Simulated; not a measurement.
# SiNH₃ (singlet): correlated methods under varied settings at distance Si1–H3 = 4.188 Å

Aim: run SiNH₃ (singlet) at one geometry under a spread of methods and options, and see what each costs and gives.

Computed with an electronic-structure code, Gaussian basis. Level: the settings change from run to run.

27 further runs of the same task are left out: 2 for a known fault of the program, 17 that didn't finish, 8 set aside as unsound or not needed.

## (1) The system

The geometry derives from a PBE0/def2-TZVP stationary point (not a proven minimum). One bond is set to the value named and the two fragments are kept rigid.

5 atoms, charge 0, spin multiplicity 1.

Atoms are counted from 1 here; the program's logs count them from 0.

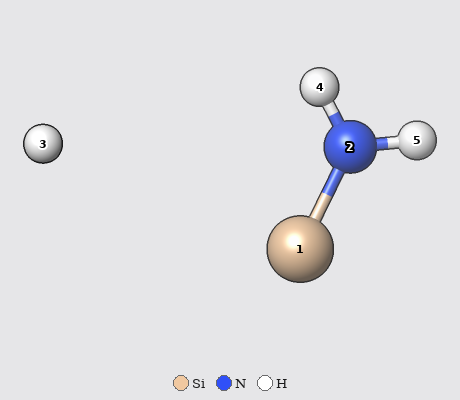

The structure; silicon light orange, nitrogen blue, hydrogen white; atoms are numbered from 1 in the order of the file.

## (2) BCCD on RHF/def2-SVP

Contents of in.yaml:

```yaml
crystal:
  periodic: [false, false, false]
  atoms:
    - {symbol: Si, position_ang: [0.000000, -0.139808, 0.615821]}
    - {symbol: N, position_ang: [0.000000, -0.009278, -1.086209]}
    - {symbol: H, position_ang: [0.000000, 4.002393, 1.233496]}
    - {symbol: H, position_ang: [0.000000, 0.846514, -1.618840]}
    - {symbol: H, position_ang: [0.000000, -0.824349, -1.679701]}
basis:
  gaussian: {orbitals: def2-SVP}
magnetization: {spin_polarized: false}
correlation: {method: bccd, electrons: outside_noble_gas, diis_vectors: 1}
accuracy: high
```

On the command line:

```console
$ dft run in.yaml --threads 1 --pin off --events-out ev --progress --plain --max-ram 2393MiB
```

Output:

```text
Functional definition: HF
  name "HF"
  cite "Fock, Z. Phys. 61, 126 (1930) doi:10.1007/BF01340294"
  parent pbe
  exchange = exact_x
  correlation = 0
921 factors; integrals over basis functions are off by at most 3.7e-9 eV
mean field evaluation 1: about -9378.1226 eV, gradient 2.9e1 eV
mean field evaluation 2: about -9378.1251 eV, gradient 2.9e1 eV
mean field evaluation 4: about -9380.8884 eV, gradient 9.7e0 eV
mean field evaluation 8: about -9381.6257 eV, gradient 1.3e-1 eV
mean field evaluation 16: about -9375.4179 eV, gradient 2.9e1 eV
mean field -9381.62591466 eV, -344.7683932693 hartree, gradient 1.2e-8 eV, S^2 0.000000; 0 other end points of the search recorded, 0 dependent functions left out; unrestricted orbitals would lower it
mean field evaluation 32: about -9384.6824 eV, gradient 1.3e-2 eV
unrestricted determinant -9384.68243295 eV, -344.8807182448 hartree, S^2 1.0139
6 core orbitals not correlated: weight in the atoms' cores, before any rotation towards them, 1.000 or more for the frozen orbitals, at most 0.000 for the correlated occupied ones
reference -9381.62591466 eV, -344.7683932693 hartree; 6, 6 occupied and 35, 35 virtual orbitals, 921 factors
second order -7.95733053 eV of doubles, -0.00000000 eV of singles
cycle   1  -8.03830338 eV  change    -1.3e0 eV  update   1.7e-1
cycle   2  -8.66581977 eV  change   -6.3e-1 eV  update   1.2e-1
cycle   3  -9.01799022 eV  change   -3.5e-1 eV  update   9.8e-2
cycle   4  -9.26811397 eV  change   -2.5e-1 eV  update   7.5e-2
cycle   5  -9.43459336 eV  change   -1.7e-1 eV  update   5.9e-2
cycle   6  -9.86493410 eV  change   -4.3e-1 eV  update   4.4e-2
cycle   7  -9.85114923 eV  change    1.4e-2 eV  update   9.4e-3
cycle   8  -9.84655107 eV  change    4.6e-3 eV  update   6.0e-3
cycle   9  -9.84608498 eV  change    4.7e-4 eV  update   4.3e-3
cycle  10  -9.84755726 eV  change   -1.5e-3 eV  update   3.0e-3
cycle  11  -9.84795898 eV  change   -4.0e-4 eV  update   2.2e-3
cycle  12  -9.84909841 eV  change   -1.1e-3 eV  update   1.5e-3
cycle  13  -9.84942632 eV  change   -3.3e-4 eV  update   1.1e-3
cycle  14  -9.85041253 eV  change   -9.9e-4 eV  update   8.0e-4
cycle  15  -9.85082651 eV  change   -4.1e-4 eV  update   5.7e-4
cycle  16  -9.85099189 eV  change   -1.7e-4 eV  update   3.7e-4
cycle  17  -9.85107137 eV  change   -7.9e-5 eV  update   2.7e-4
cycle  18  -9.85126887 eV  change   -2.0e-4 eV  update   1.8e-4
cycle  19  -9.85133975 eV  change   -7.1e-5 eV  update   1.2e-4
cycle  20  -9.85135430 eV  change   -1.5e-5 eV  update   7.6e-5
cycle  21  -9.85136119 eV  change   -6.9e-6 eV  update   5.0e-5
cycle  22  -9.85138225 eV  change   -2.1e-5 eV  update   3.2e-5
cycle  23  -9.85138247 eV  change   -2.2e-7 eV  update   2.0e-5
cycle  24  -9.85138529 eV  change   -2.8e-6 eV  update   1.2e-5
cycle  25  -9.85138437 eV  change    9.3e-7 eV  update   7.2e-6
cycle  26  -9.85138375 eV  change    6.2e-7 eV  update   4.4e-6
cycle  27  -9.85138128 eV  change    2.5e-6 eV  update   2.7e-6
cycle  28  -9.85138160 eV  change   -3.1e-7 eV  update   1.4e-6
cycle  29  -9.85138119 eV  change    4.1e-7 eV  update   8.5e-7
cycle  30  -9.85138202 eV  change   -8.2e-7 eV  update   5.4e-7
cycle  31  -9.85138137 eV  change    6.5e-7 eV  update   4.3e-7
cycle  32  -9.85138114 eV  change    2.3e-7 eV  update   3.4e-7
cycle  33  -9.85138126 eV  change   -1.1e-7 eV  update   2.7e-7
cycle  34  -9.85138097 eV  change    2.9e-7 eV  update   2.5e-7
cycle  35  -9.85137968 eV  change    1.3e-6 eV  update   3.2e-7
cycle  36  -9.85137905 eV  change    6.3e-7 eV  update   2.0e-7
cycle  37  -9.85137868 eV  change    3.8e-7 eV  update   8.9e-8
cycle  38  -9.85137862 eV  change    5.9e-8 eV  update   4.2e-8
cycle  39  -9.85137862 eV  change   -2.6e-9 eV  update   2.9e-8
cycle  40  -9.85137862 eV  change   3.6e-10 eV  update   2.0e-8
cycle  41  -9.85137862 eV  change    5.5e-9 eV  update   1.5e-8
cycle  42  -9.85137862 eV  change   -2.2e-9 eV  update   1.1e-8
cycle  43  -9.85137861 eV  change    3.8e-9 eV  update   8.3e-9
cycle  44  -9.85137861 eV  change  -8.2e-10 eV  update   6.4e-9
cycle  45  -9.85137861 eV  change    1.7e-9 eV  update   4.9e-9
cycle  46  -9.85137861 eV  change  -7.8e-10 eV  update   3.8e-9
cycle  47  -9.85137861 eV  change    1.3e-9 eV  update   2.9e-9
cycle  48  -9.85137861 eV  change  -3.3e-10 eV  update   2.2e-9
cycle  49  -9.85137861 eV  change   5.2e-10 eV  update   1.7e-9
cycle  50  -9.85137861 eV  change  -3.2e-10 eV  update   1.3e-9
cycle  51  -9.85137861 eV  change   4.4e-10 eV  update   1.0e-9
cycle  52  -9.85137861 eV  change  -1.4e-10 eV  update  7.8e-10
cycle  53  -9.85137861 eV  change   1.5e-10 eV  update  6.0e-10
WARN: these amplitudes may be one of several solutions (largest doubles amplitude 0.76, level shift 4.38 eV)
Total energy: -9391.47729327 eV, -345.1304247558 hartree
```

It took 2.4 s on 1 thread of Arm Neoverse V1, shared host.

From the report: correlation -9.8514 eV; largest double amplitude 0.76. The report flags that the cluster equations may have other roots.

## (3) HF/6-31G*

in.yaml, as its differences from that of step 2:

```diff
@@ -9,5 +9,5 @@
 basis:
-  gaussian: {orbitals: def2-SVP}
-magnetization: {spin_polarized: false}
-correlation: {method: bccd, electrons: outside_noble_gas, diis_vectors: 1}
-accuracy: high
+  gaussian: {orbitals: "6-31G*"}
+magnetization: {spin_polarized: true, initial_magnetization: 0}
+hamiltonian: {xc: hf}
+output: {orbitals: {seedname: orbitals}}
```

The command is unchanged.

Output:

```text
Functional definition: HF
  name "HF"
  cite "Fock, Z. Phys. 61, 126 (1930) doi:10.1007/BF01340294"
  parent pbe
  exchange = exact_x
  correlation = 0
399 factors; integrals over basis functions are off by at most 1.4e-3 eV
mean field evaluation 1: about -9380.9184 eV, gradient 2.0e1 eV
mean field evaluation 2: about -9380.9323 eV, gradient 2.0e1 eV
mean field evaluation 4: about -9383.5672 eV, gradient 7.6e0 eV
mean field evaluation 8: about -9384.5477 eV, gradient 3.3e-1 eV
mean field evaluation 16: about -9387.0884 eV, gradient 3.7e0 eV
mean field evaluation 32: about -9387.7847 eV, gradient 5.4e-3 eV
mean field evaluation 64: about -9381.9896 eV, gradient 8.8e0 eV
mean field evaluation 96: about -9386.7834 eV, gradient 1.9e-2 eV
mean field evaluation 128: about -9385.7421 eV, gradient 5.0e0 eV
mean field -9387.78475163 eV, -344.9947263533 hartree, gradient 2.5e-5 eV, S^2 1.010332; 4 other end points of the search recorded, 0 dependent functions left out
reference -9387.78475163 eV, -344.9947263533 hartree; 12, 12 occupied and 28, 28 virtual orbitals, 399 factors
Total energy: -9387.78475163 eV, -344.9947263533 hartree
```

It took 0.63 s on 1 thread of Arm Neoverse V1, shared host.

From the report: ⟨S²⟩ of the determinant 1.010 (pure singlet: 0.00). The determinant is far from a pure spin state, so its energy mixes those of several spin states (harmless only where they are near-degenerate, as at dissociation).

## (4) CCSD on UHF/6-31G

in.yaml, as its differences from that of step 3:

```diff
@@ -9,5 +9,6 @@
 basis:
-  gaussian: {orbitals: "6-31G*"}
+  gaussian: {orbitals: 6-31G}
 magnetization: {spin_polarized: true, initial_magnetization: 0}
-hamiltonian: {xc: hf}
-output: {orbitals: {seedname: orbitals}}
+correlation: {method: ccsd, electrons: outside_noble_gas}
+scf: {lower_state_search: off}
+output: {forces: true}
```

Same command.

Output:

```text
Functional definition: HF
  name "HF"
  cite "Fock, Z. Phys. 61, 126 (1930) doi:10.1007/BF01340294"
  parent pbe
  exchange = exact_x
  correlation = 0
these checks for a lower state are left out or cut short: starts, cluster_reference, orbital_swaps, neighbouring_geometries, increment
369 factors; integrals over basis functions are off by at most 2.4e-4 eV
mean field evaluation 1: about -9380.0531 eV, gradient 1.9e1 eV
mean field evaluation 2: about -9380.0541 eV, gradient 1.9e1 eV
mean field evaluation 4: about -9382.5642 eV, gradient 7.2e0 eV
mean field evaluation 8: about -9383.5897 eV, gradient 7.2e-2 eV
mean field evaluation 16: about -9386.7704 eV, gradient 2.0e0 eV
mean field -9386.84191151 eV, -344.9600776180 hartree, gradient 1.3e-6 eV, S^2 1.002531; 1 other end points of the search recorded, 0 dependent functions left out
6 core orbitals not correlated: weight in the atoms' cores, before any rotation towards them, 1.000 or more for the frozen orbitals, at most 0.000 for the correlated occupied ones
reference -9386.84191151 eV, -344.9600776180 hartree; 6, 6 occupied and 16, 16 virtual orbitals, 369 factors
second order -3.94752418 eV of doubles, -0.00000000 eV of singles
cycle   1  -4.13813004 eV  change   -1.9e-1 eV  update   7.6e-2
cycle   2  -4.33562007 eV  change   -2.0e-1 eV  update   2.7e-2
cycle   3  -4.39895918 eV  change   -6.3e-2 eV  update   1.5e-2
cycle   4  -4.39697037 eV  change    2.0e-3 eV  update   5.1e-3
cycle   5  -4.39752603 eV  change   -5.6e-4 eV  update   2.1e-3
cycle   6  -4.39739904 eV  change    1.3e-4 eV  update   1.0e-3
cycle   7  -4.39742557 eV  change   -2.7e-5 eV  update   8.1e-4
cycle   8  -4.39756807 eV  change   -1.4e-4 eV  update   7.5e-4
cycle   9  -4.39776684 eV  change   -2.0e-4 eV  update   7.2e-4
cycle  10  -4.39831269 eV  change   -5.5e-4 eV  update   6.5e-4
cycle  11  -4.39878024 eV  change   -4.7e-4 eV  update   4.9e-4
cycle  12  -4.39886795 eV  change   -8.8e-5 eV  update   2.1e-4
cycle  13  -4.39875528 eV  change    1.1e-4 eV  update   1.2e-4
cycle  14  -4.39871972 eV  change    3.6e-5 eV  update   7.3e-5
cycle  15  -4.39876910 eV  change   -4.9e-5 eV  update   4.0e-5
cycle  16  -4.39878773 eV  change   -1.9e-5 eV  update   1.9e-5
cycle  17  -4.39879955 eV  change   -1.2e-5 eV  update   9.8e-6
cycle  18  -4.39879527 eV  change    4.3e-6 eV  update   4.8e-6
cycle  19  -4.39879123 eV  change    4.0e-6 eV  update   2.4e-6
cycle  20  -4.39879056 eV  change    6.7e-7 eV  update   1.3e-6
cycle  21  -4.39879090 eV  change   -3.4e-7 eV  update   7.5e-7
cycle  22  -4.39879103 eV  change   -1.3e-7 eV  update   5.4e-7
cycle  23  -4.39879098 eV  change    5.2e-8 eV  update   4.9e-7
the calculation of the forces begins
Total energy: -9391.24070249 eV, -345.1217302050 hartree
Atom 0 at     0.000000    -0.139808     0.615821 Å, force    -0.000000    -0.014519     2.058125 eV/Å
Atom 1 at     0.000000    -0.009278    -1.086209 Å, force    -0.000000    -0.037701    -1.454297 eV/Å
Atom 2 at     0.000000     4.002393     1.233496 Å, force    -0.000000    -0.030425    -0.004981 eV/Å
Atom 3 at     0.000000     0.846514    -1.618840 Å, force    -0.000000     0.401426    -0.191147 eV/Å
Atom 4 at     0.000000    -0.824349    -1.679701 Å, force    -0.000000    -0.318782    -0.407700 eV/Å
Dipole moment:    -0.000000     0.013822    -0.495413 e Å
Checks for a lower state left out: starts, cluster_reference, orbital_swaps, neighbouring_geometries, increment
```

Wall time 1.1 s (1 thread of Arm Neoverse V1, shared host).

From the report: ⟨S²⟩ of the determinant 1.003 (pure singlet: 0.00); correlation -4.3988 eV; T1 0.020; largest double amplitude 0.08. The determinant is far from a pure spin state, so its energy mixes those of several spin states (harmless only where they are near-degenerate, as at dissociation).

## (5) CCSD on RHF/cc-pVDZ

in.yaml, as its differences from that of step 4:

```diff
@@ -9,6 +9,5 @@
 basis:
-  gaussian: {orbitals: 6-31G}
-magnetization: {spin_polarized: true, initial_magnetization: 0}
-correlation: {method: ccsd, electrons: outside_noble_gas}
-scf: {lower_state_search: off}
-output: {forces: true}
+  gaussian: {orbitals: cc-pVDZ, fitting: {mean_field: def2-universal-jkfit}, point_charges: [{charge: -0.50, position_ang: [2.892, -0.101, 0.000]}]}
+magnetization: {spin_polarized: false}
+correlation: {method: ccsd, electrons: outside_noble_gas, diis_vectors: 1}
+accuracy: high
```

Same command.

Output:

```text
Functional definition: HF
  name "HF"
  cite "Fock, Z. Phys. 61, 126 (1930) doi:10.1007/BF01340294"
  parent pbe
  exchange = exact_x
  correlation = 0
259 factors; integrals over basis functions are off by at most 7.1e-1 eV
mean field evaluation 1: about -9382.7940 eV, gradient 2.9e1 eV
mean field evaluation 2: about -9383.2280 eV, gradient 2.3e1 eV
mean field evaluation 4: about -9385.9468 eV, gradient 1.6e0 eV
mean field evaluation 8: about -9385.9606 eV, gradient 2.4e-8 eV
mean field -9385.96056771 eV, -344.9276888306 hartree, gradient 2.4e-8 eV, S^2 0.000000; 0 other end points of the search recorded, 0 dependent functions left out; unrestricted orbitals would lower it
mean field evaluation 16: about -9387.9425 eV, gradient 3.3e0 eV
unrestricted determinant -9388.57401976 eV, -345.0237314220 hartree, S^2 1.0139
6 core orbitals not correlated: weight in the atoms' cores, before any rotation towards them, 1.000 or more for the frozen orbitals, at most 0.000 for the correlated occupied ones
reference -9385.96056771 eV, -344.9276888306 hartree; 6, 6 occupied and 35, 35 virtual orbitals, 259 factors
second order -7.64952898 eV of doubles, -0.00000000 eV of singles
cycle   1  -7.81250430 eV  change    -1.0e0 eV  update   1.7e-1
cycle   2  -8.29446992 eV  change   -4.8e-1 eV  update   1.3e-1
cycle   3  -8.53824927 eV  change   -2.4e-1 eV  update   1.3e-1
cycle   4  -8.72962917 eV  change   -1.9e-1 eV  update   1.1e-1
cycle   5  -8.86686890 eV  change   -1.4e-1 eV  update   9.9e-2
cycle   6  -8.98280851 eV  change   -1.2e-1 eV  update   8.5e-2
cycle   7  -9.07369208 eV  change   -9.1e-2 eV  update   7.2e-2
cycle   8  -9.14963841 eV  change   -7.6e-2 eV  update   6.0e-2
cycle   9  -9.46890950 eV  change   -3.2e-1 eV  update   4.9e-2
cycle  10  -9.43641299 eV  change    3.2e-2 eV  update   1.7e-2
cycle  11  -9.44410492 eV  change   -7.7e-3 eV  update   8.0e-3
cycle  12  -9.44388906 eV  change    2.2e-4 eV  update   1.4e-3
cycle  13  -9.44319998 eV  change    6.9e-4 eV  update   8.5e-4
cycle  14  -9.44380027 eV  change   -6.0e-4 eV  update   6.1e-4
cycle  15  -9.44345743 eV  change    3.4e-4 eV  update   4.1e-4
cycle  16  -9.44386717 eV  change   -4.1e-4 eV  update   3.0e-4
cycle  17  -9.44393822 eV  change   -7.1e-5 eV  update   2.4e-4
cycle  18  -9.44436909 eV  change   -4.3e-4 eV  update   1.9e-4
cycle  19  -9.44428359 eV  change    8.5e-5 eV  update   1.4e-4
cycle  20  -9.44442947 eV  change   -1.5e-4 eV  update   1.1e-4
cycle  21  -9.44443556 eV  change   -6.1e-6 eV  update   8.8e-5
cycle  22  -9.44456102 eV  change   -1.3e-4 eV  update   7.4e-5
cycle  23  -9.44454013 eV  change    2.1e-5 eV  update   5.7e-5
cycle  24  -9.44459772 eV  change   -5.8e-5 eV  update   4.3e-5
cycle  25  -9.44458726 eV  change    1.0e-5 eV  update   3.6e-5
cycle  26  -9.44461645 eV  change   -2.9e-5 eV  update   3.1e-5
cycle  27  -9.44460601 eV  change    1.0e-5 eV  update   2.6e-5
cycle  28  -9.44463239 eV  change   -2.6e-5 eV  update   1.9e-5
cycle  29  -9.44462222 eV  change    1.0e-5 eV  update   1.6e-5
cycle  30  -9.44463011 eV  change   -7.9e-6 eV  update   1.4e-5
cycle  31  -9.44462484 eV  change    5.3e-6 eV  update   1.2e-5
cycle  32  -9.44463657 eV  change   -1.2e-5 eV  update   8.9e-6
cycle  33  -9.44462972 eV  change    6.9e-6 eV  update   7.1e-6
cycle  34  -9.44463294 eV  change   -3.2e-6 eV  update   6.0e-6
cycle  35  -9.44463183 eV  change    1.1e-6 eV  update   5.2e-6
cycle  36  -9.44463485 eV  change   -3.0e-6 eV  update   4.0e-6
cycle  37  -9.44463336 eV  change    1.5e-6 eV  update   2.6e-6
cycle  38  -9.44463423 eV  change   -8.8e-7 eV  update   1.8e-6
cycle  39  -9.44463393 eV  change    3.0e-7 eV  update   1.5e-6
cycle  40  -9.44463379 eV  change    1.5e-7 eV  update   1.3e-6
cycle  41  -9.44463353 eV  change    2.5e-7 eV  update   1.1e-6
cycle  42  -9.44463360 eV  change   -6.2e-8 eV  update   8.4e-7
cycle  43  -9.44463345 eV  change    1.4e-7 eV  update   6.5e-7
cycle  44  -9.44463387 eV  change   -4.2e-7 eV  update   5.3e-7
cycle  45  -9.44463352 eV  change    3.5e-7 eV  update   4.6e-7
cycle  46  -9.44463379 eV  change   -2.7e-7 eV  update   4.1e-7
cycle  47  -9.44463354 eV  change    2.5e-7 eV  update   3.7e-7
cycle  48  -9.44463373 eV  change   -1.9e-7 eV  update   3.3e-7
cycle  49  -9.44463406 eV  change   -3.3e-7 eV  update   3.5e-7
cycle  50  -9.44463450 eV  change   -4.5e-7 eV  update   2.7e-7
cycle  51  -9.44463464 eV  change   -1.4e-7 eV  update   2.0e-7
cycle  52  -9.44463482 eV  change   -1.8e-7 eV  update   1.3e-7
cycle  53  -9.44463470 eV  change    1.2e-7 eV  update   9.7e-8
cycle  54  -9.44463473 eV  change   -3.6e-8 eV  update   8.1e-8
cycle  55  -9.44463469 eV  change    4.2e-8 eV  update   7.0e-8
cycle  56  -9.44463475 eV  change   -5.7e-8 eV  update   5.7e-8
cycle  57  -9.44463470 eV  change    5.0e-8 eV  update   4.3e-8
cycle  58  -9.44463473 eV  change   -2.7e-8 eV  update   3.6e-8
cycle  59  -9.44463471 eV  change    1.2e-8 eV  update   3.1e-8
cycle  60  -9.44463474 eV  change   -2.3e-8 eV  update   2.6e-8
cycle  61  -9.44463471 eV  change    2.4e-8 eV  update   2.0e-8
cycle  62  -9.44463473 eV  change   -1.6e-8 eV  update   1.6e-8
cycle  63  -9.44463472 eV  change    6.2e-9 eV  update   1.4e-8
cycle  64  -9.44463473 eV  change   -7.5e-9 eV  update   1.2e-8
cycle  65  -9.44463472 eV  change    1.0e-8 eV  update   9.6e-9
cycle  66  -9.44463473 eV  change   -8.7e-9 eV  update   7.4e-9
cycle  67  -9.44463473 eV  change    3.8e-9 eV  update   6.2e-9
cycle  68  -9.44463473 eV  change   -2.6e-9 eV  update   5.3e-9
cycle  69  -9.44463472 eV  change    3.7e-9 eV  update   4.5e-9
cycle  70  -9.44463473 eV  change   -4.3e-9 eV  update   3.4e-9
cycle  71  -9.44463473 eV  change    2.4e-9 eV  update   2.8e-9
cycle  72  -9.44463473 eV  change   -1.1e-9 eV  update   2.4e-9
cycle  73  -9.44463473 eV  change    1.3e-9 eV  update   2.1e-9
cycle  74  -9.44463473 eV  change   -1.9e-9 eV  update   1.6e-9
cycle  75  -9.44463473 eV  change    1.4e-9 eV  update   1.3e-9
cycle  76  -9.44463473 eV  change  -6.2e-10 eV  update   1.1e-9
cycle  77  -9.44463473 eV  change   4.3e-10 eV  update  9.2e-10
cycle  78  -9.44463473 eV  change  -7.6e-10 eV  update  7.7e-10
WARN: these amplitudes may be one of several solutions (largest doubles amplitude 0.91, level shift 2.99 eV)
Total energy: -9395.40520243 eV, -345.2747727550 hartree
```

Run time: 1.1 s. Hardware: 1 thread of Arm Neoverse V1, shared host.

From the report: correlation -9.4446 eV; T1 0.150; largest double amplitude 0.91. The report flags that the cluster equations may have other roots.

[end of part 1 of 2]
